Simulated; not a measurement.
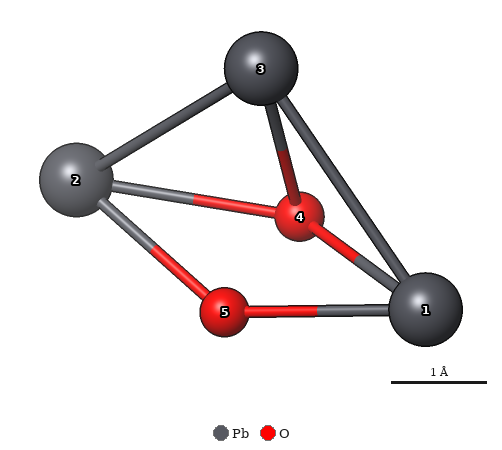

Fig. 1: The structure (ball-and-stick view, seen at a tilt; atoms are numbered from 1 in the order of the input). Sticks mark near contacts.

Pb$_{3}$O$_{2}$ (charge +1): single-point calculation

- system: Pb$_{3}$O$_{2}$, charge +1, multiplicity 2
- method: UKS PBE0-D4/def2-TZVP

The geometry comes from this level: PBE0-D4/def2-SVP.

The input:
```yaml
crystal:
  periodic: [false, false, false]
  atoms:
    - {symbol: Pb, position_ang: [-1.282736, -0.693654, -1.655662]}
    - {symbol: Pb, position_ang: [1.432175, 1.122826, 1.247371]}
    - {symbol: Pb, position_ang: [-0.950254, -0.815327, 1.398902]}
    - {symbol: O, position_ang: [0.726392, -0.475429, -0.381883]}
    - {symbol: O, position_ang: [0.074434, 0.861585, -0.608729]}
basis:
  gaussian: {orbitals: def2-TZVP, initial_orbitals: start.molden}
total_charge: 1
magnetization: {spin_polarized: true, initial_magnetization: 1}
hamiltonian: {xc: pbe0, dispersion: d4}
scf: {omitted_lower_state_checks: [starts]}
output: {orbitals: {seedname: orbitals}}
```

Launched with:
```bash
dft run in.yaml --threads 4 --pin off --events-out ev --progress --plain --max-ram 4787MiB
```

What the program printed:
```
Functional definition: PBE0
  name "PBE0"
  cite "Adamo & Barone, J. Chem. Phys. 110, 6158 (1999) doi:10.1063/1.478522"
  cite "Perdew, Burke & Ernzerhof, Phys. Rev. Lett. 77, 3865 (1996) doi:10.1103/PhysRevLett.77.3865"
  parent pbe
  parameter a = 0.25
  parameter kappa = 0.804
  parameter beta = 0.06672455060314922
  exchange = (1 - a)*pbe_x(kappa = kappa, mu = beta*pi^2/3) + a*exact_x
  correlation = pbe_c(beta = beta)
these checks for a lower state are left out or cut short: starts
1592 factors; their error is unknown
mean field evaluation 1: about -19827.3410 eV, gradient 9.3e1 eV
mean field evaluation 2: about -19829.8580 eV, gradient 3.0e0 eV
mean field evaluation 4: about -19830.0467 eV, gradient 1.9e-1 eV
mean field evaluation 8: about -19830.0469 eV, gradient 5.6e-5 eV
mean field -19830.04687741 eV, -728.7407814564 hartree, gradient 2.0e-5 eV, S^2 0.762413; 0 other end points of the search recorded, 0 dependent functions left out
reference -19830.04691669 eV, -728.7407828996 hartree; 41, 40 occupied and 171, 172 virtual orbitals, 1592 factors
Total energy: -19830.26381773 eV, -728.7487538659 hartree
Checks for a lower state left out: starts
```

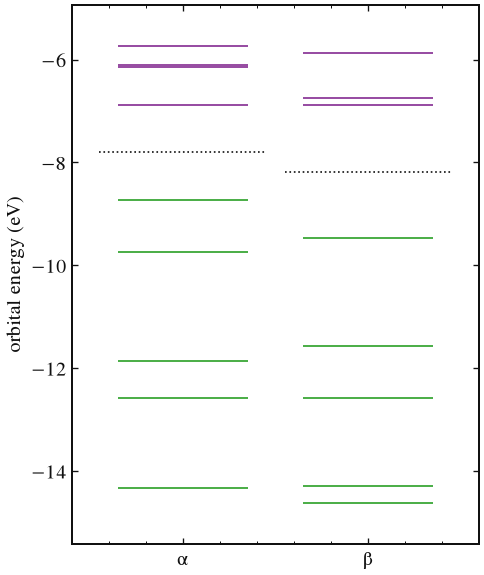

Fig. 2: Orbital energies near the frontier for α and β spins; the dotted line parts filled from empty levels, and levels within 0.02 eV of each other stand side by side. α: highest filled −8.72 eV, lowest empty −6.88 eV, 1.84 eV apart; β: highest filled −9.48 eV, lowest empty −6.89 eV, 2.59 eV apart.

Key numbers:

| quantity | value |
| --- | --- |
| outcome | converged |
| total energy | −19830.2638 eV |
| mean-field energy | −19830.0469 eV |
| dispersion energy | −0.2169 eV |
| ⟨S²⟩ | 0.762 |
| SCF solution under orbital rotations | stable |
| HOMO (either spin) | −8.72 eV |
| LUMO (either spin) | −6.89 eV |
| hardware | 4 threads of Arm Neoverse V2, 23 GiB of memory available, shared host |
| wall time | 11 s (CPU time 42 s) |
| peak memory | 0.93 GiB |
